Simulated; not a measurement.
**CuSiNH6 (charge +1): single-point calculation**

CuSiNH6 (Cu(NH3)(SiH3)), charge +1, multiplicity 2, computed with UKS PBE0-D4/def2-SVP.

The geometry comes from this level: PBE0-D4/def2-TZVP.

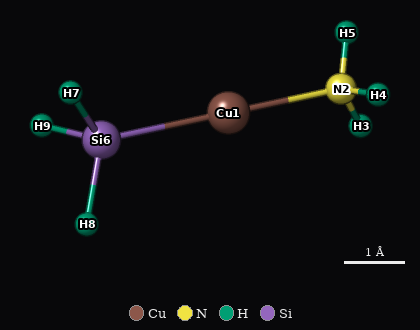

Fig. 1: The structure (ball-and-stick view, seen at a tilt; atoms are numbered from 1 in the order of the input). Sticks mark near contacts. Bond lengths as drawn: Cu–N 2.01 Å, Cu–Si 2.27 Å, H–N 1.01 Å and H–Si 1.50 Å.

The input:
```yaml
crystal:
  periodic: [false, false, false]
  atoms:
    - {symbol: Cu, position_ang: [0.000327, -0.001147, 0.199774]}
    - {symbol: N, position_ang: [-0.000203, -0.015059, 2.206673]}
    - {symbol: H, position_ang: [-0.929922, -0.188565, 2.574968]}
    - {symbol: H, position_ang: [0.316424, 0.872826, 2.582878]}
    - {symbol: H, position_ang: [0.612465, -0.737216, 2.571705]}
    - {symbol: Si, position_ang: [0.000298, 0.014163, -2.065947]}
    - {symbol: H, position_ang: [1.313782, 0.388138, -2.687732]}
    - {symbol: H, position_ang: [-0.976851, 0.970986, -2.683518]}
    - {symbol: H, position_ang: [-0.336310, -1.304137, -2.698802]}
basis:
  gaussian: {orbitals: def2-SVP}
total_charge: 1
magnetization: {spin_polarized: true, initial_magnetization: 1}
hamiltonian: {xc: pbe0, dispersion: d4}
output: {orbitals: {seedname: orbitals}}
```

Run on 4 threads of Intel Xeon @ 2.60GHz, 23 GiB of memory available, shared host.

Run as:
```bash
dft run in.yaml --threads 4 --pin off --events-out ev --progress --plain --max-ram 3916MiB
```

What the program printed:
```
Functional definition: PBE0
  name "PBE0"
  cite "Adamo & Barone, J. Chem. Phys. 110, 6158 (1999) doi:10.1063/1.478522"
  cite "Perdew, Burke & Ernzerhof, Phys. Rev. Lett. 77, 3865 (1996) doi:10.1103/PhysRevLett.77.3865"
  parent pbe
  parameter a = 0.25
  parameter kappa = 0.804
  parameter beta = 0.06672455060314922
  exchange = (1 - a)*pbe_x(kappa = kappa, mu = beta*pi^2/3) + a*exact_x
  correlation = pbe_c(beta = beta)
970 factors; integrals over basis functions are off by at most 1.1e-3 eV
mean field evaluation 1: about -54059.8566 eV, gradient 7.1e1 eV
mean field evaluation 2: about -53203.7941 eV, gradient 3.2e2 eV
mean field evaluation 4: about -54074.6011 eV, gradient 2.8e1 eV
mean field evaluation 8: about -54077.1898 eV, gradient 1.0e0 eV
mean field evaluation 16: about -54077.3298 eV, gradient 2.2e-3 eV
mean field evaluation 32: about -54075.5748 eV, gradient 1.8e1 eV
mean field -54077.32975031 eV, -1987.3052133934 hartree, gradient 7.6e-5 eV, S^2 0.753136; 4 other end points of the search recorded, 0 dependent functions left out
reference -54077.32979475 eV, -1987.3052150266 hartree; 28, 27 occupied and 65, 66 virtual orbitals, 970 factors
Total energy: -54077.43053580 eV, -1987.3089171918 hartree
```

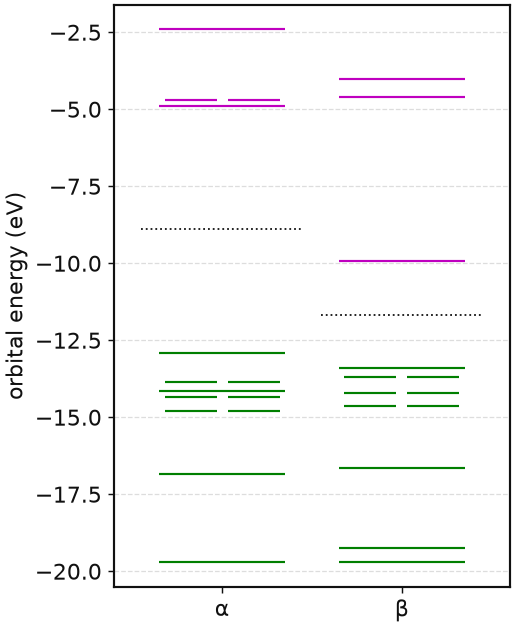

Fig. 2: Orbital energies near the frontier for α and β spins; the dotted line parts filled from empty levels, and levels within 0.02 eV of each other stand side by side. α: highest filled −12.91 eV, lowest empty −4.88 eV, 8.03 eV apart; β: highest filled −13.40 eV, lowest empty −9.94 eV, 3.46 eV apart.

Summary:

| quantity | value |
| --- | --- |
| outcome | converged |
| total energy | −54077.4305 eV |
| mean-field energy | −54077.3298 eV |
| dispersion energy | −0.1007 eV |
| ⟨S²⟩ | 0.753 |
| SCF solution under orbital rotations | stable |
| HOMO (either spin) | −12.91 eV |
| LUMO (either spin) | −9.94 eV |
| wall time | 2.2 s (CPU time 7.5 s) |
| peak memory | 0.28 GiB |
